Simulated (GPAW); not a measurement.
# Monolayer T-SnSe2: surface electronic structure

Aim: the bands that angle-resolved photoemission would see on monolayer T-SnSe2, and the vacuum level. Spin–orbit coupling is left out of the bands unless a step names it.

Method: DFT, PBEsol, PAW datasets of GPAW, plane waves, scalar-relativistic, in GPAW 26.7.0.

## 1. Starting point

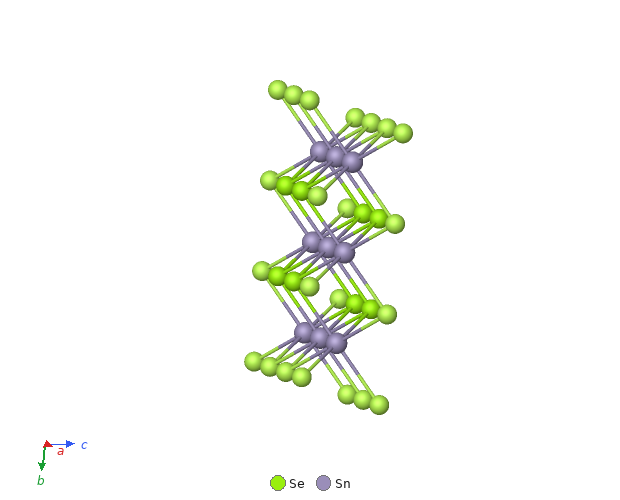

The cell as given, from the side, with the c axis across the page (selenium green, tin purple). 2×2×1 cells are drawn. Some periodic images of atoms are drawn too.

The cell holds 3 atoms: 2 Se and 1 Sn. Cell: a = 3.811 Å, b = 3.811 Å, c = 18.056 Å, α = 90.0°, β = 90.0°, γ = 120.0°. It derives from SnSe2. How the cell was made: sheets cut from a layered crystal; 1 sheet. Regions: L1, 1 atom (1 Se); L2, 1 atom (1 Sn); L3, 1 atom (1 Se). Vacuum lies along c.

Coordinates:

```cif
data_structure
_symmetry_space_group_name_H-M 'P 1'
_symmetry_Int_Tables_number 1
_cell_length_a 3.8110
_cell_length_b 3.8110
_cell_length_c 18.0557
_cell_angle_alpha 90.000
_cell_angle_beta 90.000
_cell_angle_gamma 120.000
_cell_volume 227.10
loop_
_atom_site_label
_atom_site_type_symbol
_atom_site_fract_x
_atom_site_fract_y
_atom_site_fract_z
_atom_site_occupancy
Se1 Se 0.33333 0.66667 0.58462 1
Sn2 Sn 0.00000 0.00000 0.50000 1
Se3 Se 0.66667 0.33333 0.41538 1
```

## 2. Relaxing the atoms

The cut or typed positions aren't at rest, and spectra shift with geometry, so the relaxation comes first.

run.py reads:

```python
import json
import numpy as np
from ase import Atoms
from ase.parallel import paropen
from gpaw import GPAW, PW, FermiDirac, Mixer, MixerDif, setup_paths
from ase.constraints import FixAtoms
from ase.optimize import BFGS

setup_paths.insert(0, '.')
atoms = Atoms(['Se', 'Sn', 'Se'],
              cell=[[3.811, 0.0, 0.0], [-1.9055, 3.300423, 0.0], [0.0, 0.0, 18.055728]],
              scaled_positions=[[0.333333, 0.666667, 0.584619], [0.0, 0.0, 0.5], [0.666667, 0.333333, 0.415381]],
              pbc=(True, True, True))
params = dict(mode=PW(420),
              xc='PBEsol',
              kpts={'size': (6, 6, 1), 'gamma': True},
              occupations=FermiDirac(0.02),
              nbands=-8,
              maxiter=200,
              txt='gs.txt',
              mixer=Mixer(0.05, 8, 80))
atoms.calc = calc = GPAW(**params)
opt = BFGS(atoms, trajectory='relax.traj', logfile='relax.log')
done = opt.run(fmax=0.03, steps=45)
atoms.get_potential_energy()
ef = calc.get_fermi_level()
nk, ns = len(calc.get_ibz_k_points()), calc.get_number_of_spins()
out = dict(free=atoms.get_potential_energy(force_consistent=True), ef=ef, nel=calc.get_number_of_electrons(), cell=atoms.cell[:], frac=atoms.get_scaled_positions(wrap=False),
           eig=[[calc.get_eigenvalues(k, s) for k in range(nk)] for s in range(ns)], forces=atoms.get_forces(apply_constraint=False), done=bool(done))
out['v'] = calc.get_electrostatic_potential().mean(axis=(0, 1))
with paropen('out.json', 'w') as f:
    json.dump(out, f, default=lambda a: a.tolist())
```

On the command line:

```console
> gpaw-setup -f PBEsol Se > setup.log
> gpaw-setup -f PBEsol Sn > setup.log
> OMP_NUM_THREADS=1 mpirun -n 4 gpaw python run.py > run.log
```

Numbers of over 12 decimals in the logs are rounded to 6 here.

The program printed:

```text
__  _  _
 | _ |_)|_||  |
 |__||  | ||/\| - 26.7.0

units:  Angstrom and eV
cores:  4
OpenMP: True

Versions:

Paths:

Git-hashes:

OMP_NUM_THREADS: 1

Environment variables:
  GPAW_CPUPY:          False
  GPAW_DEBUG:          False
  GPAW_MPI_BACKEND:    cgpaw
  GPAW_MPI_OPTIONS:    None
  GPAW_NO_C_EXTENSION: False
  GPAW_NO_GPU_MPI:     False
  GPAW_TRACE:          False
  GPAW_USE_GPUS:       False

Input parameters:
  mode=PW(ecut=420.0),
  kpts=MonkhorstPack(size=(6, 6, 1), gamma=True),
  maxiter=200,
  mixer=Pulay(name='pulay', nmaxold=8, beta=0.05, weight=80, sigma=0.015, g_ss=None),
  nbands=-8,
  occupations=Occupations(name='fermi-dirac', width=0.02, fixmagmom=False),
  xc=XC(name='PBEsol')

Diagonalizing LCAO Hamiltonian
Converting LCAO to pw mode

         Se

       Sn
             Se

Atoms  # Å, Bohr magnetons
|   | symbol |         x |        y |         z |    initial magnetic moments |
|---|--------|-----------|----------|-----------|-----------------------------|
| 0 |     Se | -0.000002 | 2.200283 | 10.555722 | ( 0.0000,  0.0000,  0.0000) |
| 1 |     Sn |  0.000000 | 0.000000 |  9.027864 | ( 0.0000,  0.0000,  0.0000) |
| 2 |     Se |  1.905502 | 1.100140 |  7.500006 | ( 0.0000,  0.0000,  0.0000) |

Unit cell  # Å
| periodic |         x |        y |         z |   lengths |     angles |
|----------|-----------|----------|-----------|-----------|------------|
|      yes |  3.811000 | 0.000000 |  0.000000 |  3.811000 |  90.000000 |
|      yes | -1.905500 | 3.300423 |  0.000000 |  3.811000 |  90.000000 |
|      yes |  0.000000 | 0.000000 | 18.055728 | 18.055728 | 119.999999 |

Number of symmetries: 2
Symmetry operations  # r_c * U_cc + t_c -> r_c
|   | kind |            matrix            |
|---|------|------------------------------|
| 0 |  E   |  1, 0, 0,  0, 1, 0,  0, 0, 1 |
| 1 |  i   | -1, 0, 0,  0,-1, 0,  0, 0,-1 |

BZ-sampling:
  Number of BZ points: 36
  Number of IBZ points: 20

  Monkhorst-Pack size: [6, 6, 1]
  Monkhorst-Pack shift: [0.083333, 0.083333, 0.0]

K-points  # in reciprocal-cell coordinates
|     |                                coordinates |     weight |
|-----|--------------------------------------------|------------|
|   0 | (  0.00000000,   0.00000000,   0.00000000) | 0.02777778 |
|   1 | (  0.00000000,   0.16666667,   0.00000000) | 0.05555556 |
|   2 | (  0.00000000,   0.33333333,   0.00000000) | 0.05555556 |
|   3 | (  0.00000000,   0.50000000,   0.00000000) | 0.02777778 |
|   4 | (  0.16666667,  -0.33333333,   0.00000000) | 0.05555556 |
|   5 | (  0.16666667,  -0.16666667,   0.00000000) | 0.05555556 |
|   6 | (  0.16666667,   0.00000000,   0.00000000) | 0.05555556 |
|   7 | (  0.16666667,   0.16666667,   0.00000000) | 0.05555556 |
|   8 | (  0.16666667,   0.33333333,   0.00000000) | 0.05555556 |
|   9 | (  0.16666667,   0.50000000,   0.00000000) | 0.05555556 |
| ... |                                            |            |
|  19 | (  0.50000000,   0.50000000,   0.00000000) | 0.02777778 |

Plane wave coefficients: 4479
Cutoff: 420.0 eV

Spin-components: 1 (collinear spins)
Bands:           21
Projectors:      16
Spin-degeneracy: 2
Datatype:        complex128

  Storage: CPU
  Wave functions: 29_762_880 bytes (7_440_720 per core)
  Projectors: 32_597_440 bytes (8_149_360 per core)

Parallelization:
  kpt:    4
  domain: 1
  band:   1

Density:
  Valence electrons: 26.0
  Components: 1
  Grid points: [20 20 90]
  Charge: 0.0  # |e|

Potential:
  Grid points: [20 20 90]

species:
  Se:
    name:    Selenium
    Z:       34.0
    valence: 6
    core:    28
    charge:  0.0  # [|e|]
    compensation charges:
      type: gauss
      rc: 0.27  # [Å]
      lmax: 2
    cutoffs:
      filter: 1.77  # [Å]
      core: 2.67  # [Å]
    projectors
    | kind |    occ | energy [eV] | rcut [Å] |
    |------|--------|-------------|----------|
    |   4s |  2.000 |     -17.281 |    0.847 |
    |   4p |  4.000 |      -6.511 |    1.005 |
    |    s |        |       9.930 |    0.847 |
    |    p |        |      20.700 |    1.005 |
    |    d |        |       0.000 |    0.847 |

    Using partial waves for Se as LCAO basis

  Sn:
    name:    Tin
    Z:       50.0
    valence: 14
    core:    36
    charge:  0.0  # [|e|]
    compensation charges:
      type: gauss
      rc: 0.38  # [Å]
      lmax: 2
    cutoffs:
      filter: 2.23  # [Å]
      core: 2.35  # [Å]
    projectors
    | kind |    occ | energy [eV] | rcut [Å] |
    |------|--------|-------------|----------|
    |   5s |  2.000 |     -10.584 |    1.201 |
    |   5p |  2.000 |      -3.711 |    1.270 |
    |   4d | 10.000 |     -25.798 |    1.185 |
    |    s |        |      16.628 |    1.201 |
    |    p |        |      23.501 |    1.270 |
    |    d |        |       1.413 |    1.185 |

    Using partial waves for Sn as LCAO basis

Reference energy: -300052.566556  # eV

eigensolver:
  PPCG
  Converge bands: occupied
  niter=2

density mixing:
  Pulay-Mixer
  Linear mixing parameters: 0.05
  Old densities: 8
  Fourier metric: weight=80, sigma=0.015

occupation numbers:
  Fermi-Dirac:
    width: 0.0200  # eV

poisson solver:
  ecut: 3360.0  # eV

xc functional:
  name: PBEsol with 2 nearest neighbor stencil

Initialization done in: 1.076 s

convergence criteria:
- Maximum [total energy] change in last 3 cyles: 0.0005 eV / valence electron
- Maximum integral of absolute [dens]ity change: 0.0001 electrons / valence electron
- Maximum integral of absolute [eigenst]ate change: 4e-08 eV^2 / valence electron
maximum number of iterations: 200

SCF iterations
|iter     |     time |      energy | eigst |  dens |
|---------|----------|-------------|-------|-------|
|iter:   1|       0s |  -13.244829 | +0.06 |       |
|iter:   2|       1s |  -13.197658 | -1.96 | -1.23 |
|iter:   3|       2s |  -13.013504 | -2.02 | -1.27 |
|iter:   4|       3s |  -13.005349 | -2.91 | -1.53 |
|iter:   5|       3s |  -12.994935 | -3.12 | -1.66 |
|iter:   6|       4s |  -12.993519c| -3.68 | -2.02 |
|iter:   7|       5s |  -12.992494c| -4.20 | -2.57 |
|iter:   8|       6s |  -12.992517c| -5.25 | -3.11 |
|iter:   9|       7s |  -12.992504c| -5.85 | -3.19 |
|iter:  10|       7s |  -12.992506c| -6.42 | -3.78 |
|iter:  11|       8s |  -12.992507c| -6.55 | -3.81 |
|iter:  12|       9s |  -12.992507c| -7.55c| -4.60c|

Converged in 12 steps
SCF loop duration: 9.743 s (0.812 s/step)
Energy contributions relative to reference atoms: (reference = -300052.566556)

Energy contributions:
  Kinetic:          26.707171
  Coulomb:         -24.273624
  Zero:             -0.131302
  External:          0.000000
[...]
|iter:   5|      13s |  -13.000131c| -6.16 | -3.59 |
|iter:   6|      14s |  -13.000118c| -6.19 | -3.49 |
|iter:   7|      15s |  -13.000118c| -7.86c| -4.03c|

Converged in 7 steps
SCF loop duration: 5.677 s (0.811 s/step)
Energy contributions relative to reference atoms: (reference = -300052.566556)

Energy contributions:
  Kinetic:          25.964799
  Coulomb:         -23.662058
  Zero:             -0.133787
  External:          0.000000
  Xc:              -15.169073
  Entropy:          -0.000000
  Spinorbit:         0.000000
  ----------------------------
  Free energy:     -13.000118
  Extrapolated:    -13.000118

dipole moment: (-6.364913, -11.024353, 0.002032)  # |e|*Ang

Fermi level: -1.947
Eigenvalues  # (at kpt = [0.000, 0.000, 0.000])
| band index |      eig [eV] | occ [0-2] |
|------------|---------------|-----------|
[...]
|        ... |               |           |
[...]
Gap: 0.891 eV
Transition (v -> c):
  (s=0, k=5, n=12, [0.17, -0.17, 0.00]) -> (s=0, k=16, n=13, [0.50, 0.00, 0.00])
Direct/indirect transitions are different
Direct gap: 1.197 eV
Transition at: (s=0, k=16, n=12, [0.50, 0.00, 0.00])

Forces  # eV/Ang
|        x |        y |        z |
|----------|----------|----------|
|  0.00001 | -0.00000 |  0.48136 |  # Se   0
|  0.00000 |  0.00000 |  0.00000 |  # Sn   1
| -0.00001 |  0.00000 | -0.48136 |  # Se   2

Force computation time: 0.105  # s

         Se

       Sn

             Se

Atoms  # Å, Bohr magnetons
|   | symbol |         x |         y |         z |    initial magnetic moments |
|---|--------|-----------|-----------|-----------|-----------------------------|
| 0 |     Se | -0.000001 |  2.200282 | 10.629843 | ( 0.0000,  0.0000,  0.0000) |
| 1 |     Sn |  0.000000 | -0.000000 |  9.027864 | ( 0.0000,  0.0000,  0.0000) |
| 2 |     Se |  1.905501 |  1.100141 |  7.425885 | ( 0.0000,  0.0000,  0.0000) |

Unit cell  # Å
| periodic |         x |        y |         z |   lengths |     angles |
|----------|-----------|----------|-----------|-----------|------------|
|      yes |  3.811000 | 0.000000 |  0.000000 |  3.811000 |  90.000000 |
|      yes | -1.905500 | 3.300423 |  0.000000 |  3.811000 |  90.000000 |
|      yes |  0.000000 | 0.000000 | 18.055728 | 18.055728 | 119.999999 |

Initialization done in: 0.232 s

convergence criteria:
- Maximum [total energy] change in last 3 cyles: 0.0005 eV / valence electron
- Maximum integral of absolute [dens]ity change: 0.0001 electrons / valence electron
- Maximum integral of absolute [eigenst]ate change: 4e-08 eV^2 / valence electron
maximum number of iterations: 200

SCF iterations
|iter     |     time |      energy | eigst |  dens |
|---------|----------|-------------|-------|-------|
|iter:   1|      16s |  -13.182041 | -2.10 |       |
|iter:   2|      17s |  -13.141185 | -3.54 | -1.73 |
|iter:   3|      18s |  -13.040311 | -2.62 | -1.81 |
|iter:   4|      19s |  -13.021985 | -3.53 | -2.22 |
|iter:   5|      19s |  -13.017970 | -3.79 | -2.65 |
|iter:   6|      20s |  -13.016739c| -3.89 | -2.46 |
|iter:   7|      21s |  -13.016345c| -4.77 | -2.91 |
|iter:   8|      22s |  -13.016250c| -5.63 | -3.03 |
|iter:   9|      23s |  -13.016249c| -6.84 | -3.76 |
|iter:  10|      23s |  -13.016248c| -7.73c| -3.88 |
|iter:  11|      24s |  -13.016248c| -7.87c| -4.34c|

Converged in 11 steps
SCF loop duration: 8.799 s (0.800 s/step)
Energy contributions relative to reference atoms: (reference = -300052.566556)

Energy contributions:
  Kinetic:          20.108000
  Coulomb:         -18.889702
  Zero:             -0.124860
  External:          0.000000
  Xc:              -14.109685
  Entropy:          -0.000000
  Spinorbit:         0.000000
  ----------------------------
  Free energy:     -13.016248
  Extrapolated:    -13.016248

dipole moment: (-6.366989, -11.027949, 0.000268)  # |e|*Ang

Fermi level: -1.890
Eigenvalues  # (at kpt = [0.000, 0.000, 0.000])
| band index |      eig [eV] | occ [0-2] |
|------------|---------------|-----------|
[...]
|        ... |               |           |
[...]
Gap: 0.724 eV
Transition (v -> c):
  (s=0, k=5, n=12, [0.17, -0.17, 0.00]) -> (s=0, k=16, n=13, [0.50, 0.00, 0.00])
Direct/indirect transitions are different
Direct gap: 1.073 eV
Transition at: (s=0, k=19, n=12, [0.50, 0.50, 0.00])

Forces  # eV/Ang
|        x |        y |        z |
|----------|----------|----------|
|  0.00000 | -0.00000 | -0.20525 |  # Se   0
|  0.00000 |  0.00000 |  0.00000 |  # Sn   1
| -0.00000 |  0.00000 |  0.20525 |  # Se   2

Force computation time: 0.092  # s

         Se

       Sn
             Se

Atoms  # Å, Bohr magnetons
|   | symbol |         x |         y |         z |    initial magnetic moments |
|---|--------|-----------|-----------|-----------|-----------------------------|
| 0 |     Se | -0.000001 |  2.200282 | 10.609978 | ( 0.0000,  0.0000,  0.0000) |
| 1 |     Sn |  0.000000 | -0.000000 |  9.027864 | ( 0.0000,  0.0000,  0.0000) |
| 2 |     Se |  1.905501 |  1.100141 |  7.445750 | ( 0.0000,  0.0000,  0.0000) |

Unit cell  # Å
| periodic |         x |        y |         z |   lengths |     angles |
|----------|-----------|----------|-----------|-----------|------------|
|      yes |  3.811000 | 0.000000 |  0.000000 |  3.811000 |  90.000000 |
|      yes | -1.905500 | 3.300423 |  0.000000 |  3.811000 |  90.000000 |
|      yes |  0.000000 | 0.000000 | 18.055728 | 18.055728 | 119.999999 |

Initialization done in: 0.218 s

convergence criteria:
- Maximum [total energy] change in last 3 cyles: 0.0005 eV / valence electron
- Maximum integral of absolute [dens]ity change: 0.0001 electrons / valence electron
- Maximum integral of absolute [eigenst]ate change: 4e-08 eV^2 / valence electron
maximum number of iterations: 200

SCF iterations
|iter     |     time |      energy | eigst |  dens |
|---------|----------|-------------|-------|-------|
|iter:   1|      25s |  -13.035377 | -3.18 |       |
|iter:   2|      26s |  -13.031709 | -4.61 | -2.25 |
|iter:   3|      27s |  -13.022696c| -3.62 | -2.34 |
|iter:   4|      28s |  -13.020755c| -4.46 | -2.76 |
|iter:   5|      29s |  -13.020688c| -5.73 | -3.08 |
|iter:   6|      30s |  -13.020592c| -5.45 | -3.06 |
|iter:   7|      31s |  -13.020591c| -7.16 | -3.59 |
|iter:   8|      31s |  -13.020586c| -6.73 | -3.61 |
|iter:   9|      32s |  -13.020586c| -7.68c| -4.32c|

Converged in 9 steps
SCF loop duration: 7.338 s (0.815 s/step)
Energy contributions relative to reference atoms: (reference = -300052.566556)

Energy contributions:
  Kinetic:          21.850772
  Coulomb:         -20.320634
  Zero:             -0.127567
  External:          0.000000
  Xc:              -14.423157
  Entropy:          -0.000000
  Spinorbit:         0.000000
  ----------------------------
  Free energy:     -13.020586
  Extrapolated:    -13.020586

dipole moment: (-6.366443, -11.027003, -0.000181)  # |e|*Ang

Fermi level: -1.902
Eigenvalues  # (at kpt = [0.000, 0.000, 0.000])
| band index |      eig [eV] | occ [0-2] |
|------------|---------------|-----------|
[...]
|        ... |               |           |
[...]
|         13 |        -0.665 |     0.000 |
|         14 |         0.731 |     0.000 |
|         15 |         2.308 |     0.000 |
|         16 |         2.308 |     0.000 |
|         17 |         3.271 |     0.000 |
|         18 |         3.501 |     0.000 |
|         19 |         4.315 |     0.000 |
|         20 |         5.648 |     0.000 |

Gap: 0.774 eV
Transition (v -> c):
  (s=0, k=5, n=12, [0.17, -0.17, 0.00]) -> (s=0, k=16, n=13, [0.50, 0.00, 0.00])
Direct/indirect transitions are different
Direct gap: 1.112 eV
Transition at: (s=0, k=19, n=12, [0.50, 0.50, 0.00])

Forces  # eV/Ang
|        x |        y |        z |
|----------|----------|----------|
|  0.00000 | -0.00000 | -0.02061 |  # Se   0
|  0.00000 |  0.00000 |  0.00000 |  # Sn   1
| -0.00000 |  0.00000 |  0.02061 |  # Se   2

Force computation time: 0.084  # s
```

Run time: 36 s. Hardware: 4 MPI ranks of Arm Neoverse V1, shared host; 2.4 min of CPU time.

The steps of the relaxation:

| step | energy less that of the first step (eV) | largest force (eV/Å) |
| --- | --- | --- |
| 1 | 0.0000 | 0.5369 |
| 2 | -0.0076 | 0.4814 |
| 3 | -0.0237 | 0.2053 |
| 4 | -0.0281 | 0.0206 |

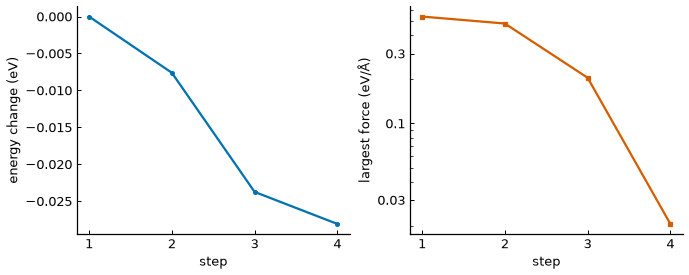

Energy and largest force along the relaxation.

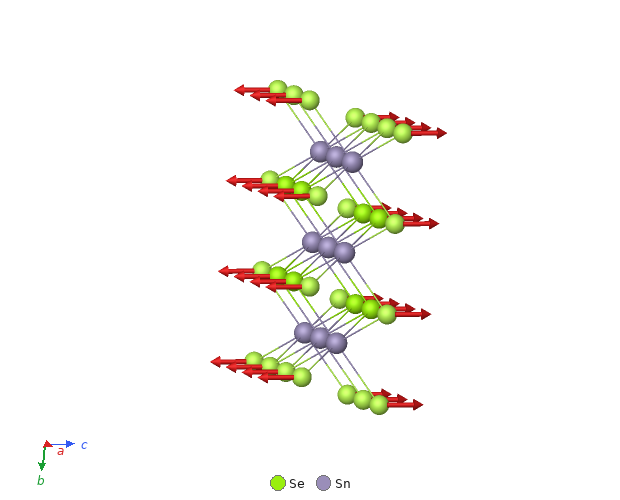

Displacements in the relaxation, exaggerated; the longest in the cell stands for 0.05 Å. 2×2×1 cells are drawn. Some periodic images of atoms are drawn too.

The atoms that moved most (Å):

```
atom     dx     dy      dz  length
 Se3  0.000  0.000  -0.054   0.054
 Se1  0.000  0.000   0.054   0.054
```

The relaxed structure:

```cif
data_structure
_symmetry_space_group_name_H-M 'P 1'
_symmetry_Int_Tables_number 1
_cell_length_a 3.8110
_cell_length_b 3.8110
_cell_length_c 18.0557
_cell_angle_alpha 90.000
_cell_angle_beta 90.000
_cell_angle_gamma 120.000
_cell_volume 227.10
loop_
_atom_site_label
_atom_site_type_symbol
_atom_site_fract_x
_atom_site_fract_y
_atom_site_fract_z
_atom_site_occupancy
Se1 Se 0.33333 0.66667 0.58762 1
Sn2 Sn 0.00000 0.00000 0.50000 1
Se3 Se 0.66667 0.33333 0.41238 1
```

Numbers from this step:

```yaml
free_energy: -13.02 eV
fermi_energy: -1.902 eV
gap_on_the_k_mesh: 0.7745 eV
ionisation_potential_upper_face: 6.021 eV
upper_vacuum_level_less_the_lowest_empty_level_kohn_sham_affinity: 5.247 eV
ionisation_potential_lower_face: 6.021 eV
```

The relaxation ends 9.4 meV an atom lower, with a reported largest force of 0.021 eV/Å.

(Part 1 of 2 ends here.)

[Logs are printed without paths, hosts, clocks, repeated set-up lines and the standing remarks that a program may print on its own settings, such as how far it seeks lower states.]

[Hosts, paths, dates, database ids (printed as entryN), source tags and the programs' standing remarks are cut or masked in the printed files.]

[Maps of the electrostatic potential energy from the unnamed code leave out the sawtooth potential of an applied field or a dipole correction, so their vacuum need not be flat; work functions include it.]
